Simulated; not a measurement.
# H₄NPTe: inputs that go wrong

Aim: try 4 inputs for H₄NPTe as typed, read how each ends, and find what has to change.

Program: an electronic-structure code, Gaussian basis. Level of theory: the settings change from run to run. These are calculated values, not measurements.

1 further run of the same task is left out (for a known fault of the program).

### Step 1. The geometry

The structure was relaxed beforehand with PBE0-D4 in a triple-zeta def2 set. Te takes a core potential in def2 sets; no spin-orbit term is included.

SMILES `NP[TeH]`, 7 atoms, charge 0, spin multiplicity 1.

Atoms are counted from 1 here; the program's logs count them from 0.

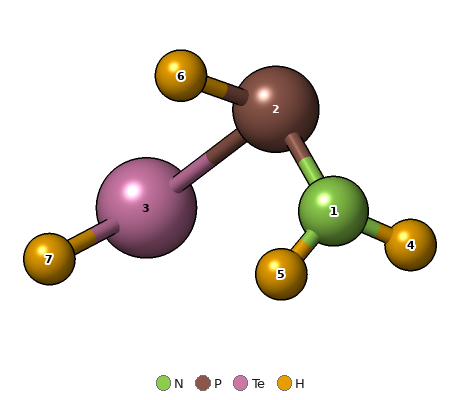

The geometry (nitrogen green, phosphorus brown, tellurium pink, hydrogen amber); atoms are numbered from 1 in the order of the file.

### Step 2. Attempt 1

Input file in.yaml:

```yaml
crystal:
  periodic: [false, false, false]
  atoms:
    - {symbol: N, position_ang: [-1.042355, 0.669579, -0.481511]}
    - {symbol: P, position_ang: [-0.525020, -0.027394, 0.971467]}
    - {symbol: Te, position_ang: [1.106685, -1.862475, 0.487174]}
    - {symbol: H, position_ang: [-1.859062, 0.231990, -0.881154]}
    - {symbol: H, position_ang: [-0.366523, 0.895398, -1.196481]}
    - {symbol: H, position_ang: [0.485224, 0.918664, 1.265866]}
    - {symbol: H, position_ang: [2.262251, -0.893962, -0.210860]}
basis:
  gaussian: {orbitals: def2-SVP, fitting: {mean_field: cc-pVTZ-jkfit}}
hamiltonian: {xc: {name: B2GP-PLYP}, pseudopotentials: {relativity: none}}
accuracy: high
```

On the command line:

```sh
dft run in.yaml --threads 2 --pin off --events-out ev --progress --plain --max-ram 4352MiB
```

The log of the run:

```text
Functional definition: B2GP-PLYP
  name "B2GP-PLYP"
  cite "Karton, Tarnopolsky, Lamère, Schatz & Martin, J. Phys. Chem. A 112, 12868 (2008) doi:10.1021/jp801805p"
  cite "Becke, Phys. Rev. A 38, 3098 (1988) doi:10.1103/PhysRevA.38.3098"
  cite "Lee, Yang & Parr, Phys. Rev. B 37, 785 (1988) doi:10.1103/PhysRevB.37.785"
  parameter a = 0.65
  parameter c = 0.36
  exchange = (1 - a)*b88_x + a*exact_x
  correlation = (1 - c)*lyp_c + c*(mp2_os + mp2_ss)
Error: <dir> the basis set cc-pVTZ-JKFIT has no functions for Te
```

Run time: 0.1 s. Hardware: 2 threads of Arm Neoverse V2, shared host.

What is wrong: Refused before any calculation. The fitting set named has no entry for an element of this molecule. Cure: leave the fitting key out, or name a set that covers all elements and suits the basis.

### Step 3. Attempt 2

Input file in.yaml:

```yaml
crystal:
  periodic: [false, false, false]
  atoms:
    - {symbol: N, position_ang: [-1.969766, 1.265321, -0.909925]}
    - {symbol: P, position_ang: [-0.992145, -0.051767, 1.835807]}
    - {symbol: Te, position_ang: [2.091332, -3.519569, 0.920626]}
    - {symbol: H, position_ang: [-3.513119, 0.438397, -1.665141]}
    - {symbol: H, position_ang: [-0.692628, 1.692057, -2.261022]}
    - {symbol: H, position_ang: [0.916942, 1.736025, 2.392142]}
    - {symbol: H, position_ang: [4.275036, -1.689343, -0.398467]}
basis:
  gaussian: {orbitals: ANO-RCC-VTZP}
hamiltonian: {xc: {name: HF}}
correlation: {method: rpa, electrons: all}
```

The command is unchanged.

The log of the run:

```text
Functional definition: HF
  name "HF"
  cite "Fock, Z. Phys. 61, 126 (1930) doi:10.1007/BF01340294"
  parent pbe
  exchange = exact_x
  correlation = 0
1253 factors; integrals over basis functions are off by at most 1.2e-3 eV
mean field evaluation 1: about -195590.6294 eV, gradient 4.7e1 eV
mean field evaluation 2: about -195590.6449 eV, gradient 4.7e1 eV
mean field evaluation 4: about -195598.8102 eV, gradient 2.3e1 eV
mean field evaluation 8: about -195601.9553 eV, gradient 3.5e0 eV
mean field evaluation 16: about -195602.0728 eV, gradient 4.1e-1 eV
mean field evaluation 32: about -195602.2157 eV, gradient 4.2e-1 eV
mean field evaluation 64: about -195602.1103 eV, gradient 1.2e0 eV
mean field evaluation 96: about -195602.0602 eV, gradient 1.7e0 eV
mean field evaluation 128: about -195596.5663 eV, gradient 5.8e0 eV
mean field evaluation 160: about -195602.0278 eV, gradient 2.1e0 eV
mean field evaluation 192: about -195593.5477 eV, gradient 2.3e1 eV
mean field evaluation 224: about -195597.8218 eV, gradient 8.0e0 eV
mean field evaluation 256: about -195602.2124 eV, gradient 5.2e-1 eV
mean field evaluation 288: about -195590.6269 eV, gradient 4.7e1 eV
mean field evaluation 320: about -195602.1151 eV, gradient 5.6e-5 eV
mean field -195602.22256542 eV, -7188.2490953306 hartree, gradient 2.1e-6 eV, S^2 0.000000; 15 other end points of the search recorded, 0 dependent functions left out; unrestricted orbitals would lower it
mean field evaluation 352: about -195615.8038 eV, gradient 5.4e-2 eV
Error: SIGTERM received: run cancelled behind 355 evaluations of the mean field
```

It took 91 s on 2 threads of Arm Neoverse V2, shared host.

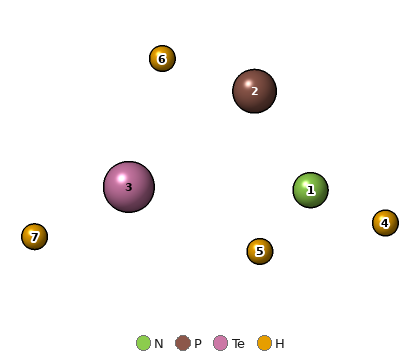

The geometry of this input.

Diagnosis: Time ran out. The coordinates are in bohr but typed as ångström. The shortest distance is 1.91 Å (N1–H4), against 1.01 Å in the relaxed molecule. Cure: take the coordinates from the file in ångström.

### Step 4. Attempt 3

Input file in.yaml:

```yaml
crystal:
  periodic: [false, false, false]
  atoms:
    - {symbol: N, position_ang: [-0.809199, 0.386025, -0.195708]}
    - {symbol: P, position_ang: [-0.412035, -0.173638, 0.512564]}
    - {symbol: Te, position_ang: [0.595953, -1.543125, 0.524566]}
    - {symbol: H, position_ang: [-1.198538, 0.378132, -0.229160]}
    - {symbol: H, position_ang: [-0.176795, 0.609456, -0.946540]}
    - {symbol: H, position_ang: [0.246100, 0.531992, 0.914725]}
    - {symbol: H, position_ang: [1.531288, -0.379498, -0.172969]}
basis:
  gaussian: {orbitals: def2-mTZVP}
total_charge: -1
magnetization: {spin_polarized: true, initial_magnetization: 1}
hamiltonian: {xc: {name: PBE-QIDH}}
output: {forces: true}
```

The command is unchanged.

The log of the run, shortened:

```text
Functional definition: PBE-QIDH
  name "PBE-QIDH"
  cite "Brémond, Sancho-García, Pérez-Jiménez & Adamo, J. Chem. Phys. 141, 031101 (2014) doi:10.1063/1.4890314"
  cite "Perdew, Burke & Ernzerhof, Phys. Rev. Lett. 77, 3865 (1996) doi:10.1103/PhysRevLett.77.3865"
[...]
890 factors; integrals over basis functions are off by at most 7.2e-4 eV
[...]
mean field -18017.32469475 eV, -662.1244699509 hartree, gradient 5.1e-6 eV, S^2 0.761416; 0 other end points of the search recorded, 0 dependent functions left out
10 core orbitals not correlated: weight in the atoms' cores, before any rotation towards them, 0.999 or more for the frozen orbitals, at most 0.001 for the correlated occupied ones
reference -18017.32470485 eV, -662.1244703220 hartree; 16, 15 occupied and 63, 64 virtual orbitals, 890 factors
second order -14.37190220 eV of doubles, -0.00000000 eV of singles
[...]
Total energy: -18022.11533892 eV, -662.3005228767 hartree
Atom 0 at    -0.809199     0.386025    -0.195708 Å, force   284.694932    96.429310   -90.774312 eV/Å
Atom 1 at    -0.412035    -0.173638     0.512564 Å, force    33.022517   -72.906774   121.181552 eV/Å
Atom 2 at     0.595953    -1.543125     0.524566 Å, force    24.158938   -40.987887     1.358329 eV/Å
Atom 3 at    -1.198538     0.378132    -0.229160 Å, force  -359.352256    -1.498291   -37.937354 eV/Å
Atom 4 at    -0.176795     0.609456    -0.946540 Å, force    -0.260818     1.939556    -2.642906 eV/Å
Atom 5 at     0.246100     0.531992     0.914725 Å, force    14.618898    13.746541    11.248408 eV/Å
Atom 6 at     1.531288    -0.379498    -0.172969 Å, force     3.117790     3.277546    -2.433718 eV/Å
Dipole moment:    -0.222870     0.262648    -0.309224 e Å
```

Run time: 12 s. Hardware: 2 threads of Arm Neoverse V2, shared host.

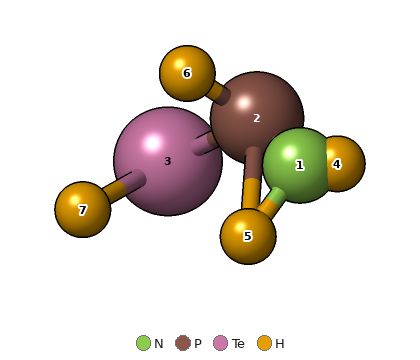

The geometry of this input.

What is wrong: It ended without an error, which proves nothing about the input. The geometry is squeezed well below its size. The shortest distance is 0.39 Å (N1–H4), against 1.01 Å in the relaxed molecule. It also asks for charge -1 and multiplicity 2, another species or state than the molecule above. Its coordinates are also moved off the relaxed structure. Its energy is no property of the relaxed molecule. To mend it, use the relaxed coordinates, and set charge and spin to those of the species named.

### Step 5. Attempt 4

Input file in.yaml:

```yaml
crystal:
  periodic: [false, false, false]
  atoms:
    - {symbol: N, position_ang: [-1.042355, 0.669579, -0.481511]}
    - {symbol: P, position_ang: [-0.525020, -0.027394, 0.971467]}
    - {symbol: Te, position_ang: [1.106685, -1.862475, 0.487174]}
    - {symbol: H, position_ang: [-1.859062, 0.231990, -0.881154]}
    - {symbol: H, position_ang: [-0.366523, 0.895398, -1.196481]}
    - {symbol: H, position_ang: [0.485224, 0.918664, 1.265866]}
    - {symbol: H, position_ang: [2.262251, -0.893962, -0.210860]}
basis:
  gaussian: {orbitals: def2-TZVPD}
hamiltonian: {xc: {name: CCSD(T)}, dispersion: d3bj}
accuracy: high
output: {forces: true}
```

The command is unchanged.

The log of the run:

```text
Error: YAML parse error: error: line 13 column 19: hamiltonian.xc: no functional is named "CCSD(T)"; the names, which are not case-sensitive, are SVWN5, SPW92, PBE, PBE0, PBEsol, revPBE, revPBE0, RPBE, rPW86-PBE, HSE06, wPBEh, LC-wPBE, HISS, HF, BLYP, B3LYP, B3LYP5, BHLYP, CAM-B3LYP, r2SCAN, r2SCANh, r2SCAN0, r2SCAN50, B97, wB97, wB97X, wB97X-V, B97M-V, wB97M-V, B2PLYP, B2GP-PLYP, PBE0-DH, PBE-QIDH
  --> <input>:13:19
   |
11 | basis:
12 |   gaussian: {orbitals: def2-TZVPD}
13 | hamiltonian: {xc: {name: CCSD(T)}, dispersion: d3bj}
   |                   ^ hamiltonian.xc: no functional is named "CCSD(T)"; the names, which are not case-sensitive, are SVWN5, SPW92, PBE, PBE0, PBEsol, revPBE, revPBE0, RPBE, rPW86-PBE, HSE06, wPBEh, LC-wPBE, HISS, HF, BLYP, B3LYP, B3LYP5, BHLYP, CAM-B3LYP, r2SCAN, r2SCANh, r2SCAN0, r2SCAN50, B97, wB97, wB97X, wB97X-V, B97M-V, wB97M-V, B2PLYP, B2GP-PLYP, PBE0-DH, PBE-QIDH
14 | accuracy: high
15 | output: {forces: true}
   |
```

It took 0.05 s on 2 threads of Arm Neoverse V2, shared host.

Diagnosis: Refused before any calculation. The method's name isn't one that the program takes here. To mend it, set xc to hf, put the coupled-cluster method under correlation, and drop any dispersion key.

### Step 6. How the tries ended

| attempt | level | ended | cause | time |
| --- | --- | --- | --- | --- |
| 1 | B2GP-PLYP/def2-SVP | refused | the fitting set named has no entry for an element of this molecule | 0.1 s |
| 2 | RPA/ANO-RCC-VTZP | timeout | the coordinates are in bohr but typed as ångström | 91 s |
| 3 | PBE-QIDH/def2-mTZVP | converged | the geometry is squeezed well below its size | 12 s |
| 4 | CCSD(T)/def2-TZVPD | refused | the method's name isn't one that the program takes here | 0.05 s |

**Reading.** 2 refused, 1 timeout, 1 converged. A refusal costs next to no computing time. The dangerous case is the input that converges on a wrong geometry, charge, spin, basis or grid: often only a look at the input shows it.
